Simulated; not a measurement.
# B (R-3m): H_i (antibonding, by B), q = +1

How does the lattice of B (R-3m) respond to H_i (antibonding, by B) at charge +1, and which states lie at the filling edge? The model is a cell of 96 host atoms with 1 H put in.

Program: an electronic-structure code. Level of theory: plane-wave PAW DFT, PBEsol; relaxation and single points of a defect supercell at fixed charge in a uniform background. Results are calculated unless marked as measured.

## Step 1: Set-up

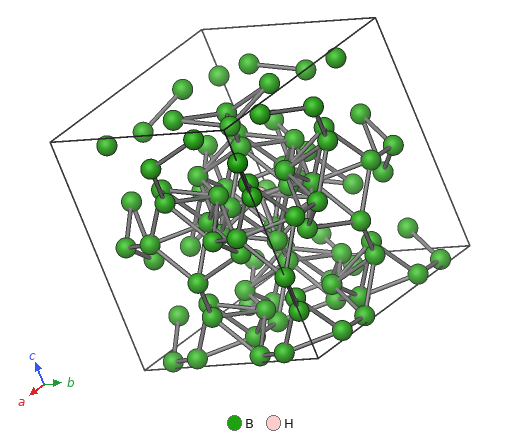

The starting structure, seen slightly off an axis (boron green, hydrogen pink). Bonds to atoms that aren't drawn are left out.

The cell holds 97 atoms: 96 B and 1 H. Cell: a = 10.057 Å, b = 10.057 Å, c = 10.057 Å, α = 58.0°, β = 58.0°, γ = 58.0°. It derives from B (space group R-3m). Nearest the centre at fractional (0.515, 0.515, 0.475): H97 at 0.00 Å, B80 at 1.47 Å, B74 at 1.59 Å, B58 at 1.60 Å, B35 at 1.60 Å, B52 at 1.60 Å, B29 at 1.60 Å, B61 at 1.79 Å. The cell carries charge +1.

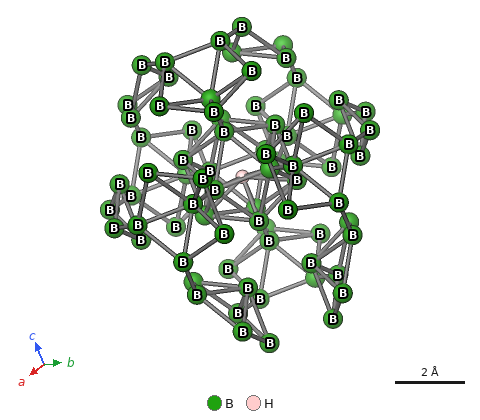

The atoms within 5 Å of the centre.

Known beforehand: the electronic dielectric constant, (10.40, 10.40, 7.74), and the static one, (10.57, 10.57, 7.78), computed on the host (DFPT, PBEsol).

The cell's shortest repeat is 9.8 Å.

## Step 2: Relaxation, PBEsol

Random displacements of about 0.08 Å break the site symmetry at the start, so that the relaxation can reach a distorted minimum if there is one. Forces are taken at the zone centre alone. The cell holds 1 electron fewer than the neutral one, with a uniform background that keeps it neutral on the whole.

qp1.relax/input.yaml

```yaml
crystal:
  lattice:
    - [2.43825082, 1.40772477, 4.16655833]
    - [-2.43825082, 1.40772477, 4.16655833]
    - [0.0, -2.81544954, 4.16655833]
  atoms:
    - { symbol: B, position: [0.01061443, 0.65382878, 0.01061443] }
    - { symbol: B, position: [0.01061443, 0.01061443, 0.65382878] }
    - { symbol: B, position: [0.65382878, 0.01061443, 0.01061443] }
    - { symbol: B, position: [0.34617122, 0.98938557, 0.98938557] }
    - { symbol: B, position: [0.98938557, 0.34617122, 0.98938557] }
    - { symbol: B, position: [0.98938557, 0.98938557, 0.34617122] }
    - { symbol: B, position: [0.22158663, 0.62980954, 0.22158663] }
    - { symbol: B, position: [0.22158663, 0.22158663, 0.62980954] }
    - { symbol: B, position: [0.62980954, 0.22158663, 0.22158663] }
    - { symbol: B, position: [0.37019046, 0.77841337, 0.77841337] }
    - { symbol: B, position: [0.77841337, 0.37019046, 0.77841337] }
    - { symbol: B, position: [0.77841337, 0.77841337, 0.37019046] }
  supercell: [2, 2, 2]
  defects:
    - { interstitial: { symbol: H, position: [0.514548, 0.514548, 0.475133] } }
total_charge: 1
basis:
  ecutwfc: 420
  xc_grid: 2
hamiltonian:
  xc: pbesol
kpoints:
  mp_grid: { grid: [1, 1, 1] }
scf:
  occupations: { method: fixed }
  max_iter: 60
output:
  forces: true
  charged_corrections: { epsilon: [10.4, 10.4, 7.74], static_epsilon: [10.57, 10.57, 7.78] }
relax:
  f_tol: 0.02
  max_steps: 80
  random_displacement: { amplitude: 0.08, seed: 9532 }
checkpoint:
  write: "../qp1.relax.run"
  compress: false
  write_wavefunctions: true
  write_every: 100000
```

The run is started by

```sh
$ dft run input.yaml --threads 2 --pin off --max-ram 3768MiB --backend cpu --events-out ev --progress --plain --runs-dir out
```

Numbers of over 12 decimals in the logs are rounded to 6 here.

The program printed:

```text
[... repeated set-up lines and file paths are left out, and long positions are rounded to six places ...]
Engine: dft, aarch64-unknown-linux-gnu
Pseudopotentials: kind: paw
Pseudopotential: B, paw, valence charge 3, recommended cutoff 420 eV (normal), B.paw
Pseudopotential: H, paw, valence charge 1, recommended cutoff 420 eV (normal), H.paw
Functional definition: PBEsol
  exchange = pbesol_x
  correlation = pbesol_c
Crystal: 97 atoms, lattice volume = 686.459 Å³
Basis set: ecut = 420 eV, 13449 PW (Γ), exchange–correlation on 144×144×144 points (8 copies of the dense FFT grid, shifted against one another)
Bands: 241, of which v1, the nominal top of the filled ones, is band 144 counted from 1 (143 counted from 0)
Symmetry: 1 space group operations
k-points: 1
Non-local potential: B, projectors of the file, l = 0: 2, l = 1: 2, l = 2: 1
Non-local potential: H, projectors of the file, l = 0: 2, l = 1: 1
PAW form: soft (Blöchl's): semilocal exchange-correlation on the pseudo side does not see the compensation charge
PAW frozen core: B, regenerated for the run's functional, and the local potential with it (the file was generated under x = pbe(κ = 0.804, μ = 0.219515), c = pbe(β = 0.066725))
PAW one-centre angular grid: B, 110 points (default); XC on 64 Gauss nodes
PAW one-centre angular grid: H, 110 points (default); XC on 64 Gauss nodes
Initial density: superposition of atomic densities (neutral atoms scaled as one to the charged cell's electrons: chi_scale 0, normalization atom), corrected by the library's trained network
Initial wavefunctions: pseudopotential atomic-orbital guess
Functional: x = pbesol(κ = 0.804, μ = 0.123457), c = pbesol(β = 0.046)
SCF iter   1: F=—  HF=-17827.777423 eV  |F-HF|=—  |Δ(HF+E_count)|=         —  Δρ=5.20e-1  dr2=7.21e3  ethr=1.77e-3  ⟨swp⟩=14.0  Hψ=1866  notcnv=0  defer=94
preconditioner: auto → Resta (q_TF=auto, 2.361 Å⁻¹)  ε∞=4.1  [insulator: Δε(μ)=0.276 eV  Ē_g=13.716 eV  n_scr=168 (ndim 8)  ℏωp=24.1 eV  f_vac=0.074  ε∞_Penn≈4.1  vacuum switching on, ρ_ref=1.4e-2 e/Å³]
SCF iter   2: F=—  HF=-14782.677499 eV  |F-HF|=—  |Δ(HF+E_count)|=    3.05e3  Δρ=2.36e-1  dr2=4.04e2  ethr=1.77e-3  ⟨swp⟩=12.0  Hψ=2031  notcnv=0  defer=94
SCF iter   3: F=—  HF=-14682.293559 eV  |F-HF|=—  |Δ(HF+E_count)|=    1.00e2  Δρ=1.16e-1  dr2=4.38e1  ethr=1.77e-3  ⟨swp⟩=10.0  Hψ=582  notcnv=0  defer=95
SCF iter   4: F=—  HF=-14669.058015 eV  |F-HF|=—  |Δ(HF+E_count)|=    1.32e1  Δρ=3.34e-2  dr2=5.11e0  ethr=1.77e-3  ⟨swp⟩=8.0  Hψ=605  notcnv=0  defer=94
SCF iter   5: F=—  HF=-14668.877457 eV  |F-HF|=—  |Δ(HF+E_count)|=   1.81e-1  Δρ=1.25e-2  dr2=6.66e-1  ethr=1.77e-3  ⟨swp⟩=5.0  Hψ=406  notcnv=0  defer=94
SCF iter   6: F=—  HF=-14668.884303 eV  |F-HF|=—  |Δ(HF+E_count)|=   6.85e-3  Δρ=2.45e-3  dr2=4.57e-2  ethr=2.31e-4  ⟨swp⟩=5.0  Hψ=299  notcnv=0  defer=95
SCF iter   7: F=—  HF=-14668.884168 eV  |F-HF|=—  |Δ(HF+E_count)|=   1.35e-4  Δρ=6.37e-4  dr2=9.58e-3  ethr=1.59e-5  ⟨swp⟩=6.0  Hψ=300  notcnv=0  defer=95
SCF iter   8: F=—  HF=-14668.882946 eV  |F-HF|=—  |Δ(HF+E_count)|=   1.22e-3  Δρ=1.47e-4  dr2=4.00e-4  ethr=3.33e-6  ⟨swp⟩=5.0  Hψ=393  notcnv=0  defer=95
SCF iter   9: F=—  HF=-14668.882926 eV  |F-HF|=—  |Δ(HF+E_count)|=   2.00e-5  Δρ=6.03e-5  dr2=5.98e-5  ethr=1.39e-7  ⟨swp⟩=3.0  Hψ=249  notcnv=0  defer=95
SCF iter  10: F=-14668.882917 eV  HF=-14668.882919 eV  |F-HF|=1.41e-6  |Δ(HF+E_count)|=   7.64e-6  Δρ=1.59e-5  dr2=3.20e-6  ethr=3.47e-9  ⟨swp⟩=7.0  Hψ=768  notcnv=0
SCF 1 converged in 10 iterations: F = -14668.882917 eV  dr2 = 3.20e-6
  greatest PAW one-centre occupation: 0.567 electrons in one spin orbital (limit 2), on the B atom at site 14 (counted from 0), in its partial waves of l = 0
relax step   1: F+E_penalty+E_count = -14668.88291712 eV  Δ(F+E_penalty+E_count) = +0.000e0 eV  max|allowed force component| = 3.673e0 eV/Å  Δτ_max = 0.0000 Å  (10 SCF iters, dr2 threshold 1.00e-5 eV, accepted)
[... the SCF cycles and remarks between the steps are left out from here to the last step ...]
relax step   2: F+E_penalty+E_count = -14673.46489013 eV  Δ(F+E_penalty+E_count) = -4.582e0 eV  max|allowed force component| = 2.015e0 eV/Å  Δτ_max = 0.0703 Å  (5 SCF iters, dr2 threshold 1.00e-4 eV, accepted)
relax step   3: F+E_penalty+E_count = -14675.66048386 eV  Δ(F+E_penalty+E_count) = -2.196e0 eV  max|allowed force component| = 6.523e-1 eV/Å  Δτ_max = 0.2000 Å  (5 SCF iters, dr2 threshold 1.00e-4 eV, accepted)
relax step   4: F+E_penalty+E_count = -14675.77910002 eV  Δ(F+E_penalty+E_count) = -1.186e-1 eV  max|allowed force component| = 5.839e-1 eV/Å  Δτ_max = 0.0883 Å  (4 SCF iters, dr2 threshold 4.46e-5 eV, accepted)
relax step   5: F+E_penalty+E_count = -14675.90036091 eV  Δ(F+E_penalty+E_count) = -1.213e-1 eV  max|allowed force component| = 4.257e-1 eV/Å  Δτ_max = 0.1937 Å  (5 SCF iters, dr2 threshold 3.57e-5 eV, accepted)
relax step   6: F+E_penalty+E_count = -14675.93570551 eV  Δ(F+E_penalty+E_count) = -3.534e-2 eV  max|allowed force component| = 2.580e-1 eV/Å  Δτ_max = 0.0816 Å  (4 SCF iters, dr2 threshold 9.63e-5 eV, accepted)
relax step   7: F+E_penalty+E_count = -14675.95032221 eV  Δ(F+E_penalty+E_count) = -1.462e-2 eV  max|allowed force component| = 3.410e-2 eV/Å  Δτ_max = 0.0314 Å  (4 SCF iters, dr2 threshold 2.45e-5 eV, accepted)
SCF iter   1: F=—  HF=-14675.952498 eV  |F-HF|=—  |Δ(HF+E_count)|=         —  Δρ=6.46e-4  dr2=2.44e-3  ethr=2.12e-5  ⟨swp⟩=4.0  Hψ=450  notcnv=0  defer=94
SCF iter   2: F=—  HF=-14675.951925 eV  |F-HF|=—  |Δ(HF+E_count)|=   5.73e-4  Δρ=3.14e-4  dr2=4.45e-4  ethr=8.46e-7  ⟨swp⟩=2.0  Hψ=250  notcnv=0  defer=94
SCF iter   3: F=—  HF=-14675.951765 eV  |F-HF|=—  |Δ(HF+E_count)|=   1.59e-4  Δρ=4.96e-5  dr2=1.22e-5  ethr=1.54e-7  ⟨swp⟩=2.0  Hψ=283  notcnv=0  defer=90
SCF iter   4: F=—  HF=-14675.952126 eV  |F-HF|=—  |Δ(HF+E_count)|=   3.61e-4  Δρ=7.79e-6  dr2=9.04e-7  ethr=4.23e-9  ⟨swp⟩=2.0  Hψ=285  notcnv=0  defer=90
SCF iter   5: F=-14675.952126 eV  HF=-14675.952126 eV  |F-HF|=2.46e-9  |Δ(HF+E_count)|=   8.75e-8  Δρ=2.71e-6  dr2=3.90e-8  ethr=3.47e-11  ⟨swp⟩=4.0  Hψ=676  notcnv=0
SCF 8 converged in 5 iterations: F = -14675.952126 eV  dr2 = 3.90e-8
relax step   8: F+E_penalty+E_count = -14675.95212592 eV  Δ(F+E_penalty+E_count) = -1.804e-3 eV  max|allowed force component| = 1.005e-2 eV/Å  Δτ_max = 0.0083 Å  (5 SCF iters, accepted)
NSCF: frozen V_eff on 1 k-points
the band table was solved once a step of the walk had ended and its energy, with any forces and stress, was formed, with the checks that follow a solve (1241 applications of the Hamiltonian). They found nothing against the state; [...]
SCF converged after 5 iterations
Free energy (F): -14675.952126 eV
Harris-Foulkes:  -14675.952126 eV  (|F-HF|=2.46e-9)
Internal energy: -14675.952126 eV  (E = F + TS)
E sigma→0 (E₀):  -14675.952126 eV
Fermi energy:    9.255220 eV
--- Per-component energies (eV) ---
  E_band       = 763.480785
  E_kinetic    = 4811.294341
  E_local      = -2952.460576  (includes V_loc(G=0)·N_el)
  E_nonlocal   = 1088.469806
  E_hartree    = 890.206354
  E_xc         = -3105.904544
  E_vxc        = -3702.905734  (∫ρ·V_xc dr)
  E_paw        = -7247.370952  (= ΣΔE_a)
  E_vpaw       = -261.328596  (= ΣTr[D̂ρ^β])
  E_aug_tail   = -0.001502  (compensation charges beyond the density's cutoff)
  E_ewald      = -8161.597303
  E_core_change = 1.412250  (= ΣΔE_core)
  E_smearing   = -0.000000  (= −TS)
  E_closure    = 0.000000  (closes the sum)
  E_deformation_potential = 19.043543  (in the stress; not in F)
  Σ components = -14675.952126   (vs F -14675.952126, Δ=0.00e0)
--- Forces (eV/Å), atoms counted from 1 ---
  atom   1  B      0.00124644    -0.00153427    -0.00243175
  atom   2  B     -0.00122048     0.00031775    -0.00010901
  [... 15 atoms left out ...]
  atom  18  B     -0.00413085    -0.00267735    -0.00071850
  [... 10 atoms left out ...]
  atom  29  B      0.00792577     0.01004869    -0.00874160
  [... 5 atoms left out ...]
  atom  35  B      0.00055995     0.00372276     0.00602235
  [... 3 atoms left out ...]
  atom  39  B      0.00053142    -0.00013290    -0.00147430
  [... 12 atoms left out ...]
  atom  52  B     -0.00138385    -0.00210119    -0.00367359
  [... 5 atoms left out ...]
  atom  58  B     -0.00001750    -0.00105154    -0.00528636
  [... 2 atoms left out ...]
  atom  61  B     -0.00321535    -0.00872709     0.00043597
  [... 12 atoms left out ...]
  atom  74  B      0.00113752     0.00214529     0.00222870
  [... 5 atoms left out ...]
  atom  80  B     -0.00751067    -0.00236772     0.00065247
  [... 16 atoms left out ...]
  atom  97  H      0.00046977     0.00083350     0.00114333
  max |Σ_I F_I| component: 1.18e-5 eV/Å
--- Charged-cell corrections in eV (Makov–Payne, q = +1.000 e, ε = [10.570, 10.570, 7.780]) ---
  F (periodic)     = -14675.952126  (uncorrected; the corrections below are reported, never added to it)
  E_corr1          = +0.245319  (monopole, q²α_M/2ε̄L, of the cell on which ε is isotropic)
  F Makov-Payne    = -14675.706807  (F + E_corr1; no measured alignment; for a localised charge, not one spread in a band: unchecked)
  no potential alignment in this run, which stands beside a crystal: run the host's input off dft write-host-input, and read the two finished runs by dft place-levels (neither reads a slab, a wire or a sheet, whose cell leaves a vacuum)
--- Band table (eV) ---
  k-point 0: bands = ["-8.3537", "-6.9078", "-6.4421", "-6.1773", [... 233 left out ...] "18.7240", "18.7249", "18.8699", "18.8831"]
--- Relaxed structure (8 steps of the walk, 8 accepted, 0 SCFs on fresh bases) ---
  F+E_penalty+E_count = -14675.95212592 eV   max|allowed force component| = 1.005e-2 eV/Å
  atoms:
    - { symbol: B, position: [0.004884, 0.325993, 0.005642] }
    - { symbol: B, position: [0.004899, 0.005680, 0.325918] }
    [... 15 atoms left out ...]
    - { symbol: B, position: [0.487162, 0.487907, 0.684085] }
    [... 10 atoms left out ...]
    - { symbol: B, position: [0.486973, 0.684146, 0.488080] }
    [... 5 atoms left out ...]
    - { symbol: B, position: [0.385505, 0.687094, 0.386406] }
    [... 3 atoms left out ...]
    - { symbol: B, position: [0.324608, 0.505677, 0.505697] }
    [... 12 atoms left out ...]
    - { symbol: B, position: [0.683304, 0.487997, 0.487915] }
    [... 5 atoms left out ...]
    - { symbol: B, position: [0.686326, 0.386435, 0.386342] }
    [... 2 atoms left out ...]
    - { symbol: B, position: [0.504971, 0.325417, 0.505626] }
    [... 12 atoms left out ...]
    - { symbol: B, position: [0.504891, 0.505723, 0.325389] }
    [... 5 atoms left out ...]
    - { symbol: B, position: [0.611652, 0.612483, 0.307541] }
    [... 16 atoms left out ...]
    - { symbol: H, position: [0.523851, 0.524709, 0.524615] }
```

The job ended after 69 s (2 threads of Arm Neoverse V1, shared host; peak memory 0.86 GiB).

Relaxation path:

```tsv
step	energy less that of the first step (eV)	largest force component (eV/Å)
1	0.0000	3.6727
2	-4.5820	2.0147
3	-6.7776	0.6523
4	-6.8962	0.5839
5	-7.0174	0.4257
6	-7.0528	0.2580
7	-7.0674	0.0341
8	-7.0692	0.0100
```

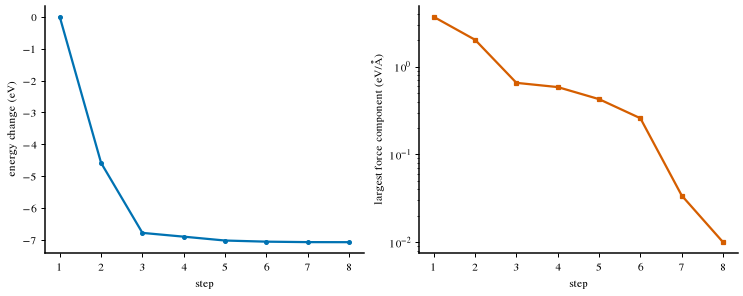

Energy and largest force along the relaxation.

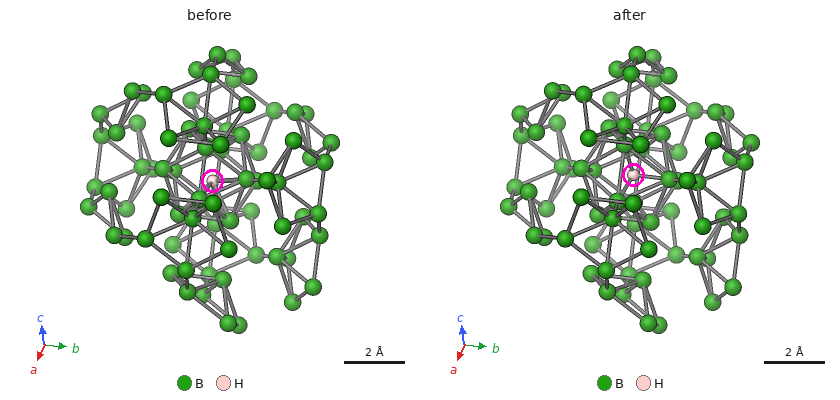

Before and after: the atoms that start within 5 Å of the centre. H97, which moves most, is ringed if it is among them.

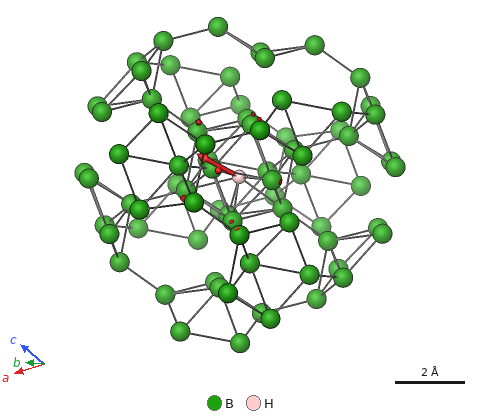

Displacements in the relaxation from the typed sites near the centre, exaggerated, the mean shift taken out; the longest in the cell stands for 0.62 Å.

The atoms that moved most (Å, from the sites as typed, ahead of the random displacement, the mean shift of all atoms taken out):

```tsv
atom	dx	dy	dz	length
H97	0.000	-0.219	0.584	0.624
B29	-0.088	0.051	-0.018	0.103
B52	0.087	0.052	-0.018	0.103
B18	0.000	-0.098	-0.018	0.100
B80	0.000	0.053	-0.031	0.061
B45	-0.044	-0.024	-0.031	0.059
B67	0.044	-0.023	-0.030	0.059
B35	-0.024	0.015	-0.028	0.040
```

The largest force component ends at 0.0100 eV/Å, within the tolerance of 0.02 eV/Å. The energy fell by 7.07 eV, counted from the randomly displaced start.

Neighbours of H97 at the end:

```tsv
atom	distance (Å)
B29	1.317
B18	1.317
B52	1.317
B80	1.751
B67	1.752
B45	1.752
B35	1.942
B58	1.942
B24	1.943
```

Among the atoms that came to bonding distance: B18–H97 1.32 Å (from 1.80).

## Step 3: Single point

The relaxed structure is kept and the sampling changed to a 2×2×2 shifted mesh. This run also reports how far each state near the gap is spread.

The sampling is now a 2×2×2 shifted mesh.

qp1.point/input.yaml

```yaml
crystal:
  checkpoint: "../qp1.relax.run"
  host: checkpoint
total_charge: 1
basis:
  ecutwfc: 420
  xc_grid: 2
hamiltonian:
  xc: pbesol
kpoints:
  mp_grid: { grid: [2, 2, 2], shift: [0.5, 0.5, 0.5] }
scf:
  occupations: { method: fermi_dirac, width: 0.01 }
  max_iter: 60
output:
  forces: true
  eigenvalues: true
  charged_corrections:
    epsilon: [10.4, 10.4, 7.74]
    static_epsilon: [10.57, 10.57, 7.78]
    defect_position: [0.514548, 0.514548, 0.475133]
  eigenstates: { localisation: true }
  populations: true
  band_densities: [{ bands: [v1, v1] }, { bands: [c1, c1] }]
  write_density: true
  write_potential: true
  volumetric_format: npy
checkpoint:
  read: "../qp1.relax.run"
  write: "../qp1.point.run"
  compress: false
  write_wavefunctions: false
  write_every: 100000
```

The program printed:

```text
Error: inconsistent input (output.charged_corrections.static_epsilon): in a host of one element the moves of its sublattices along the charge's field cancel in the sum by which one of two constants is taken: a run that moves no atom types one constant, with [...]
```

Run time: 0.13 s. Hardware: 2 threads; peak memory 0.1 GiB.

The input was rejected at the start.

The program's message: “Error: inconsistent input (output.charged_corrections.static_epsilon): in a host of one element the moves of its sublattices along the charge's field cancel in the sum by which one of two constants is …”

## Step 4: What came out

| Quantity | Value |
| --- | --- |
| charge | +1 |
| total moment | none, the run has no spin polarisation |
| energy gained in the first finished relaxation of this state as set up | 7.07 eV, from the start as set up |
| largest displacement from the places given at the start | 0.62 Å |
| neighbours of H97 | B 1.32, B 1.32, B 1.32, B 1.75, B 1.75, B 1.75 Å |

What this shows: At charge +1 the cell relaxes by 7.07 eV from its start (a figure that depends in part on that start) in its first finished relaxation; after the last one (PBEsol) atoms stand up to 0.62 Å from the places given at the start. The energy fell by 7.069 eV from the randomly displaced start; against the sites as typed, H97 ends farthest off, by 0.62 Å, once the mean shift is taken out. H97 ends 0.62 Å from where it was put, so the defect's name tells the start alone. The character of the states at the filling edge was not obtained, because no run with that analysis finished for this charge. Keep in mind: sampling at the zone centre alone can move energies of charged and open-shell states by tenths of an eV or more in cells of this size; PBEsol makes the gap too small and tends to spread out bound carriers.

[Logs are printed without paths, hosts, clocks, repeated set-up lines and the standing remarks that a program may print on its own settings, such as how far it seeks lower states.]

[Hosts, paths, dates, database ids (printed as entryN), source tags and the programs' standing remarks are cut or masked in the printed files.]

[A defect's name tells the site on which it was built; relaxed atoms can leave that site.]

[For some hosts the program warned that the k-mesh of the response run may be too coarse for force constants and the static dielectric constant; such warnings are not shown here.]
